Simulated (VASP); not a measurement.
# How U changes CoSi, part 2 of 4

Aim: follow the moments and the gap of CoSi as U grows. The start is a cell from a database of measured crystal structures.

VASP 6.6.1, plane waves and PAW; the level of theory is named at each step.

Still holding for the runs below: The k-mesh is coarse for a metal.

So far. Step 2 (Series over U, start order fm, U 0): Energy at zero smearing: -54.73601 eV.

The database entry behind the starting cell differs from later determinations by our own check (0.1 to 0.3 % short, probably kX units), so it need not match the best structure at ambient conditions.

## 3. Series over U, start order AFM, U 0

This step: PBE, spin-polarised from an antiferromagnetic start; plane waves and PAW (Co, Si) (VASP 6.6.1).

INCAR

```
SYSTEM = CoSi
PREC = Normal
ENCUT = 350
EDIFF = 1E-06
NELM = 150
ISMEAR = 0
SIGMA = 0.05
LREAL = .FALSE.
ALGO = Normal
GGA = PE
NBANDS = 40
ISPIN = 2
MAGMOM = 2 -2 2 -2 0 0 0 0
LASPH = .TRUE.
LMAXMIX = 4
LORBIT = 11
LWAVE = .FALSE.
LCHARG = .FALSE.
AMIX = 0.2
BMIX = 1E-04
AMIX_MAG = 0.8
BMIX_MAG = 1E-04
NEDOS = 1200
```

POSCAR

```
CoSi
1.0
    4.4380000000      0.0000000000      0.0000000000
    0.0000000000      4.4380000000      0.0000000000
    0.0000000000      0.0000000000      4.4380000000
Co Si
4 4
Direct
    0.8600000000      0.6400000000      0.3600000000
    0.6400000000      0.3600000000      0.8600000000
    0.3600000000      0.8600000000      0.6400000000
    0.1400000000      0.1400000000      0.1400000000
    0.1570000000      0.3430000000      0.6570000000
    0.3430000000      0.6570000000      0.1570000000
    0.6570000000      0.1570000000      0.3430000000
    0.8430000000      0.8430000000      0.8430000000
```

KPOINTS

```
Automatic mesh
0
Gamma
4 4 4
0 0 0
```

The projector-augmented-wave data sets are Co and Si (PBE family, release 64).

Command:

```bash
mpirun -np 1 vasp_std
```

The program printed:

```text
[... set-up lines as in an earlier step ...]
 entering main loop
       N       E                     dE             d eps       ncg     rms          rms(c)
DAV:   1     0.287000723628E+03    0.28700E+03   -0.16352E+04  4320   0.109E+03
DAV:   2    -0.374498640558E+02   -0.32445E+03   -0.30382E+03  4352   0.284E+02
DAV:   3    -0.590096955974E+02   -0.21560E+02   -0.20634E+02  5144   0.878E+01
DAV:   4    -0.596481853749E+02   -0.63849E+00   -0.63639E+00  5136   0.144E+01
DAV:   5    -0.596707604043E+02   -0.22575E-01   -0.22570E-01  5680   0.254E+00    0.294E+01
DAV:   6    -0.554399757474E+02    0.42308E+01   -0.26086E+01  5384   0.668E+01    0.139E+01
DAV:   7    -0.547932397795E+02    0.64674E+00   -0.35477E+00  5464   0.273E+01    0.988E+00
DAV:   8    -0.547751368261E+02    0.18103E-01   -0.11260E+00  6760   0.127E+01    0.420E+00
DAV:   9    -0.547333985500E+02    0.41738E-01   -0.36949E-01  6512   0.603E+00    0.140E+00
DAV:  10    -0.547374501051E+02   -0.40516E-02   -0.32401E-02  5784   0.222E+00    0.743E-01
DAV:  11    -0.547374446155E+02    0.54896E-05   -0.38117E-03  5248   0.528E-01    0.490E-01
DAV:  12    -0.547376704657E+02   -0.22585E-03   -0.34536E-03  6352   0.565E-01    0.174E-01
DAV:  13    -0.547377697767E+02   -0.99311E-04   -0.61983E-04  6312   0.212E-01    0.931E-02
DAV:  14    -0.547377775179E+02   -0.77412E-05   -0.19284E-04  6600   0.993E-02    0.396E-02
DAV:  15    -0.547377670553E+02    0.10463E-04   -0.41035E-05  5208   0.611E-02    0.249E-02
DAV:  16    -0.547377688800E+02   -0.18248E-05   -0.77412E-06  5096   0.192E-02    0.101E-02
DAV:  17    -0.547377682459E+02    0.63415E-06   -0.14607E-06  2176   0.125E-02
   1 F= -.54737768E+02 E0= -.54736008E+02  d E =-.352061E-02  mag=    -0.0000
```

Wall time 62 s (1 MPI rank of AMD EPYC 7R43, shared host); peak memory 0.15 GiB.

Parts of OUTCAR (step 3):

```text
 Found     27 irreducible k-points:

   k-points           NKPTS =     27   k-points in BZ     NKDIM =     27   number of bands    NBANDS=     40

   NELECT =      52.0000    total number of electrons

 E-fermi :  12.0548

 spin component 1
 k-point     1 :       0.0000    0.0000    0.0000
  band No.  band energies     occupation
    ...
     23      11.2910      1.00000
     24      11.2910      1.00000
     25      12.0506      0.54793
     26      12.0508      0.54563
     27      12.0510      0.54341
     28      14.5197      0.00000
     29      14.5197      0.00000
     30      14.5197      0.00000
     31      14.9842      0.00000
     32      14.9842      0.00000
    ...

 k-point     2 :       0.2500    0.0000    0.0000
  band No.  band energies     occupation
    ...
     22      11.1875      1.00000
     23      11.2996      1.00000
     24      11.4133      1.00000
     25      11.7344      1.00000
     26      11.8856      1.00000
     27      12.7927      0.00000
     28      13.6821      0.00000
     29      13.7104      0.00000
     30      13.9716      0.00000
     31      14.4392      0.00000
    ...

 k-point     3 :       0.0000    0.2500    0.0000
  band No.  band energies     occupation
    ...
     22      11.1875      1.00000
     23      11.2996      1.00000
     24      11.4133      1.00000
     25      11.7344      1.00000
     26      11.8856      1.00000
     27      12.7927      0.00000
     28      13.6821      0.00000
     29      13.7104      0.00000
     30      13.9716      0.00000
     31      14.4392      0.00000
    ...

 k-point     4 :       0.0000    0.0000    0.2500
  band No.  band energies     occupation
    ...
     22      11.1875      1.00000
     23      11.2996      1.00000
     24      11.4133      1.00000
     25      11.7344      1.00000
     26      11.8856      1.00000
     27      12.7927      0.00000
     28      13.6821      0.00000
     29      13.7104      0.00000
     30      13.9716      0.00000
     31      14.4392      0.00000
    ...

  Total       -0.4008101     -0.4007980     -0.4008136      0.0000000      0.0000000      0.0000000
  in kB       -7.3466165     -7.3463940     -7.3466811      0.0000000      0.0000000      0.0000000
  external PRESSURE =      -7.3465638 kB  Pullay stress =       0.0000000 kB

 POSITION                                       TOTAL-FORCE (eV/Angst)
 -----------------------------------------------------------------------------------
      3.81668      2.84032      1.59768        -0.157406      0.157416     -0.157366
      2.84032      1.59768      3.81668         0.157406     -0.157416     -0.157366
      1.59768      3.81668      2.84032        -0.157406     -0.157416      0.157366
      0.62132      0.62132      0.62132         0.157406      0.157416      0.157366
      0.69677      1.52223      2.91577         0.019561     -0.019563      0.019595
      1.52223      2.91577      0.69677        -0.019561      0.019563      0.019595
      2.91577      0.69677      1.52223         0.019561      0.019563     -0.019595
      3.74123      3.74123      3.74123        -0.019561     -0.019563     -0.019595
 -----------------------------------------------------------------------------------
    total drift:                                0.000001      0.000004     -0.000000

  FREE ENERGIE OF THE ION-ELECTRON SYSTEM (eV)
  ---------------------------------------------------
  free  energy   TOTEN  =       -54.7377682459 eV

  energy  without entropy=      -54.7342476366  energy(sigma->0) =      -54.73600794

 magnetization (x)
# of ion       s       p       d       tot
------------------------------------------
    1       -0.000  -0.000   0.000   0.000
    2        0.000   0.000  -0.000  -0.000
    3       -0.000  -0.000   0.000   0.000
    4        0.000   0.000  -0.000  -0.000
    5        0.000   0.000   0.000   0.000
    6       -0.000  -0.000   0.000  -0.000
    7        0.000   0.000   0.000   0.000
    8       -0.000  -0.000   0.000  -0.000
--------------------------------------------------
tot          0.000   0.000   0.000   0.000

[... 8 parts as in an earlier step ...]

[... 5 further parts left out ...]
```

Force by atom:

| atom | x (eV/Å) | y (eV/Å) | z (eV/Å) | size |
| --- | --- | --- | --- | --- |
| Co1 | -0.157 | 0.157 | -0.157 | 0.273 |
| Co2 | 0.157 | -0.157 | -0.157 | 0.273 |
| Co3 | -0.157 | -0.157 | 0.157 | 0.273 |
| Co4 | 0.157 | 0.157 | 0.157 | 0.273 |
| Si5 | 0.020 | -0.020 | 0.020 | 0.034 |
| Si6 | -0.020 | 0.020 | 0.020 | 0.034 |
| Si7 | 0.020 | 0.020 | -0.020 | 0.034 |
| Si8 | -0.020 | -0.020 | -0.020 | 0.034 |

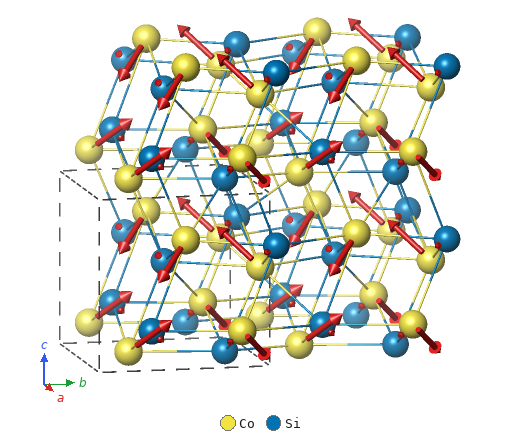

Force as arrows, the longest 0.273 eV/Å. 2×2×2 cells are drawn.

Energy at zero smearing: -54.73601 eV.

## 4. Series over U, start order fm, U 2

This step: PBE, DFT+U (Co d 2 eV), spin-polarised from a ferromagnetic start; plane waves and PAW (Co, Si) (VASP 6.6.1).

INCAR, as its differences from that of step 3:

```diff
@@ -12,3 +12,9 @@
 ISPIN = 2
-MAGMOM = 2 -2 2 -2 0 0 0 0
+MAGMOM = 2 2 2 2 0 0 0 0
+LDAU = .TRUE.
+LDAUTYPE = 2
+LDAUL = 2 -1
+LDAUU = 2 0
+LDAUJ = 0 0
+LDAUPRINT = 1
 LASPH = .TRUE.
```

POSCAR is that of step 3.

KPOINTS is that of step 3.

Command:

```bash
mpirun -np 1 vasp_std
```

The program printed:

```text
[... set-up lines as in an earlier step ...]
 entering main loop
       N       E                     dE             d eps       ncg     rms          rms(c)
DAV:   1     0.295410866455E+03    0.29541E+03   -0.16582E+04  1760   0.110E+03
DAV:   2    -0.286742261076E+02   -0.32409E+03   -0.30299E+03  1784   0.284E+02
DAV:   3    -0.502631590476E+02   -0.21589E+02   -0.20658E+02  2112   0.891E+01
DAV:   4    -0.508515237750E+02   -0.58836E+00   -0.58635E+00  2048   0.139E+01
[...]
DAV:  18    -0.475286625406E+02   -0.45709E-05   -0.13567E-05  2208   0.361E-02    0.762E-03
DAV:  19    -0.475286637161E+02   -0.11755E-05   -0.42915E-06  1408   0.243E-02    0.363E-03
DAV:  20    -0.475286642707E+02   -0.55456E-06   -0.11961E-06   928   0.957E-03
   1 F= -.47528664E+02 E0= -.47526940E+02  d E =-.344867E-02  mag=    -0.0001
```

Elapsed: 38 s, on 1 MPI rank; peak memory 0.12 GiB.

From OUTCAR (step 4):

```text
  Total       -2.6415096     -2.6415096     -2.6415096      0.0000000      0.0000000      0.0000000
  in kB      -48.4173355    -48.4173355    -48.4173355      0.0000000      0.0000000      0.0000000
  external PRESSURE =     -48.4173355 kB  Pullay stress =       0.0000000 kB

 POSITION                                       TOTAL-FORCE (eV/Angst)
 -----------------------------------------------------------------------------------
      3.81668      2.84032      1.59768        -0.112273      0.112273     -0.112273
      2.84032      1.59768      3.81668         0.112273     -0.112273     -0.112273
      1.59768      3.81668      2.84032        -0.112273     -0.112273      0.112273
      0.62132      0.62132      0.62132         0.112273      0.112273      0.112273
      0.69677      1.52223      2.91577         0.038116     -0.038116      0.038116
      1.52223      2.91577      0.69677        -0.038116      0.038116      0.038116
      2.91577      0.69677      1.52223         0.038116      0.038116     -0.038116
      3.74123      3.74123      3.74123        -0.038116     -0.038116     -0.038116
 -----------------------------------------------------------------------------------
    total drift:                                0.000001      0.000004     -0.000000

  FREE ENERGIE OF THE ION-ELECTRON SYSTEM (eV)
  ---------------------------------------------------
  free  energy   TOTEN  =       -47.5286642707 eV

  energy  without entropy=      -47.5252155958  energy(sigma->0) =      -47.52693993

 magnetization (x)
# of ion       s       p       d       tot
------------------------------------------
    1       -0.000   0.000  -0.000  -0.000
    2       -0.000   0.000  -0.000  -0.000
    3       -0.000   0.000  -0.000  -0.000
    4       -0.000   0.000  -0.000  -0.000
    5        0.000   0.000   0.000   0.000
    6        0.000   0.000   0.000   0.000
    7        0.000   0.000   0.000   0.000
    8        0.000   0.000   0.000   0.000
--------------------------------------------------
tot          0.000   0.000  -0.000  -0.000

[... 2 parts as in an earlier step ...]

[... 1 further part left out ...]
[key lines of the parts left out:]
E-fermi :  11.8804
```

A U on the itinerant d states of such a compound is hard to justify; it moves the bands at the Fermi level.

Energy at zero smearing: -47.52694 eV.

## 5. Series over U, start order AFM, U 2

This step: PBE, DFT+U (Co d 2 eV), spin-polarised from an antiferromagnetic start; plane waves and PAW (Co, Si) (VASP 6.6.1).

INCAR, as its differences from that of step 4:

```diff
@@ -12,3 +12,3 @@
 ISPIN = 2
-MAGMOM = 2 2 2 2 0 0 0 0
+MAGMOM = 2 -2 2 -2 0 0 0 0
 LDAU = .TRUE.
```

POSCAR is that of step 4.

KPOINTS is that of step 4.

Command:

```bash
mpirun -np 1 vasp_std
```

The program printed:

```text
[... set-up lines as in an earlier step ...]
 entering main loop
       N       E                     dE             d eps       ncg     rms          rms(c)
DAV:   1     0.294478756201E+03    0.29448E+03   -0.16445E+04  4320   0.110E+03
DAV:   2    -0.286941789455E+02   -0.32317E+03   -0.30289E+03  4360   0.283E+02
DAV:   3    -0.507923597982E+02   -0.22098E+02   -0.21221E+02  5152   0.902E+01
DAV:   4    -0.513960284892E+02   -0.60367E+00   -0.60187E+00  5024   0.142E+01
[...]
DAV:  20    -0.475286629118E+02   -0.37434E-05   -0.17284E-05  5240   0.368E-02    0.425E-03
DAV:  21    -0.475286639339E+02   -0.10221E-05   -0.33973E-06  2168   0.180E-02    0.199E-03
DAV:  22    -0.475286642566E+02   -0.32273E-06   -0.19124E-06  2752   0.931E-03
   1 F= -.47528664E+02 E0= -.47526940E+02  d E =-.344844E-02  mag=    -0.0000
```

It took 85 s on 1 MPI rank; peak memory 0.15 GiB.

OUTCAR, selected parts (step 5):

```text
  Total       -2.6387732     -2.6389422     -2.6388228      0.0000000      0.0000000      0.0000000
  in kB      -48.3671781    -48.3702759    -48.3680883      0.0000000      0.0000000      0.0000000
  external PRESSURE =     -48.3685141 kB  Pullay stress =       0.0000000 kB

 POSITION                                       TOTAL-FORCE (eV/Angst)
 -----------------------------------------------------------------------------------
      3.81668      2.84032      1.59768        -0.112267      0.112280     -0.112271
      2.84032      1.59768      3.81668         0.112267     -0.112280     -0.112271
      1.59768      3.81668      2.84032        -0.112267     -0.112280      0.112271
      0.62132      0.62132      0.62132         0.112267      0.112280      0.112271
      0.69677      1.52223      2.91577         0.038146     -0.038151      0.038148
      1.52223      2.91577      0.69677        -0.038146      0.038151      0.038148
      2.91577      0.69677      1.52223         0.038146      0.038151     -0.038148
      3.74123      3.74123      3.74123        -0.038146     -0.038151     -0.038148
 -----------------------------------------------------------------------------------
    total drift:                                0.000001      0.000004     -0.000000

  FREE ENERGIE OF THE ION-ELECTRON SYSTEM (eV)
  ---------------------------------------------------
  free  energy   TOTEN  =       -47.5286642566 eV

  energy  without entropy=      -47.5252158141  energy(sigma->0) =      -47.52694004

 magnetization (x)
# of ion       s       p       d       tot
------------------------------------------
    1        0.000  -0.000   0.001   0.001
    2       -0.000   0.000  -0.001  -0.001
    3        0.000  -0.000   0.001   0.001
    4       -0.000   0.000  -0.001  -0.001
    5       -0.000   0.000   0.000   0.000
    6        0.000  -0.000   0.000  -0.000
    7       -0.000   0.000   0.000   0.000
    8        0.000  -0.000   0.000  -0.000
--------------------------------------------------
tot          0.000   0.000   0.000   0.000

[... 2 parts as in an earlier step ...]

[... 1 further part left out ...]
[key lines of the parts left out:]
E-fermi :  11.8804
```

The density of states has structure finer than the step of the table below, so its rows give means over 1 eV, whole bins alone (the curve runs from -12.0 to 7.95 eV). Peaks (eV: height): total -2.8: 22.8, -1.3: 18.3, 3.6: 16.6, 5.6: 15.2; Co s -11.3: 0.953, -6.6: 1.13, 3.6: 1.51, 5.6: 0.988; Co p -2.8: 1.20, 5.6: 1.66, 6.4: 1.06, 6.6: 1.07; Co d -2.8: 16.0, -1.3: 16.4, -1.2: 11.6, -0.4: 12.1; Si s -11.3: 2.16, -10.9: 1.94, -8.3: 1.65, -8.2: 1.84.

Means over bins of 0.080 eV. Table of density of states by energy, zero at the Fermi level; means over each step; values in states/eV/cell:

| energy (eV) | total | Co s | Co p | Co d | Si s | Si p |
| --- | --- | --- | --- | --- | --- | --- |
| -11 | 1.63 | 0.202 | 0.121 | 0.0337 | 0.528 | 0.0574 |
| -10 | 1.31 | 0.0584 | 0.135 | 0.0703 | 0.440 | 0.0570 |
| -9 | 1.26 | 0.143 | 0.0862 | 0.0988 | 0.330 | 0.0988 |
| -8 | 2.03 | 0.127 | 0.156 | 0.267 | 0.560 | 0.150 |
| -7 | 1.91 | 0.211 | 0.115 | 0.345 | 0.287 | 0.249 |
| -6 | 2.12 | 0.211 | 0.128 | 0.509 | 0.0657 | 0.410 |
| -5 | 3.36 | 0.251 | 0.276 | 1.02 | 0.107 | 0.594 |
| -4 | 4.67 | 0.114 | 0.303 | 2.28 | 0.115 | 0.632 |
| -3 | 10.8 | 0.121 | 0.532 | 7.35 | 0.0760 | 0.657 |
| -2 | 9.24 | 0.0401 | 0.289 | 7.31 | 0.0283 | 0.354 |
| -1 | 9.21 | 0.0147 | 0.160 | 8.22 | 0.0290 | 0.126 |
| 0 | 4.17 | 0.0288 | 0.0978 | 3.61 | 0.0256 | 0.124 |
| 1 | 2.76 | 0.0430 | 0.128 | 1.89 | 0.0899 | 0.209 |
| 2 | 4.21 | 0.106 | 0.191 | 2.23 | 0.393 | 0.441 |
| 3 | 2.75 | 0.215 | 0.121 | 1.08 | 0.239 | 0.354 |
| 4 | 4.29 | 0.323 | 0.292 | 1.26 | 0.275 | 0.700 |
| 5 | 2.52 | 0.186 | 0.216 | 0.536 | 0.150 | 0.483 |
| 6 | 4.09 | 0.230 | 0.488 | 0.709 | 0.152 | 0.807 |
| 7 | 3.07 | 0.191 | 0.314 | 0.477 | 0.109 | 0.625 |

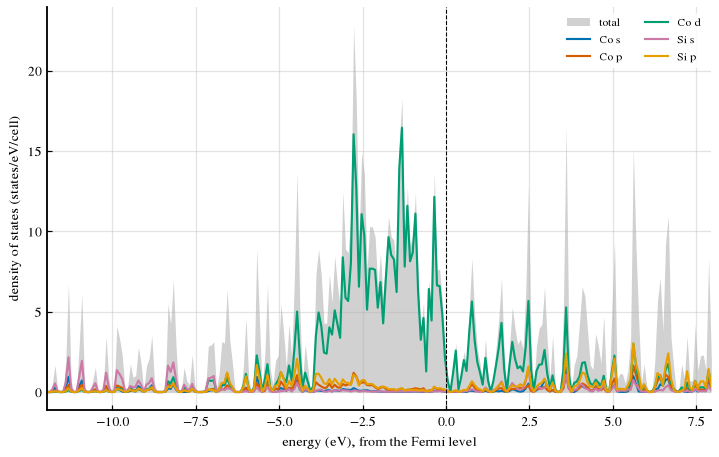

Density of states against energy.

Energy at zero smearing: -47.52694 eV.

(Continued in part 3 of 4.)

[Lines on the potential files, build, host, timing and source positions are cut from VASP's logs without a mark.]

[Logs are printed without paths, hosts, clocks, repeated set-up lines and the standing remarks that a program may print on its own settings, such as how far it seeks lower states.]

[Hosts, paths, dates, database ids (printed as entryN), source tags and the programs' standing remarks are cut or masked in the printed files.]

[Runs that stopped without an error message from VASP are left out.]

[In band tables of VASP the shares of atoms and orbitals are scaled to a sum of 1 inside the atoms' spheres.]
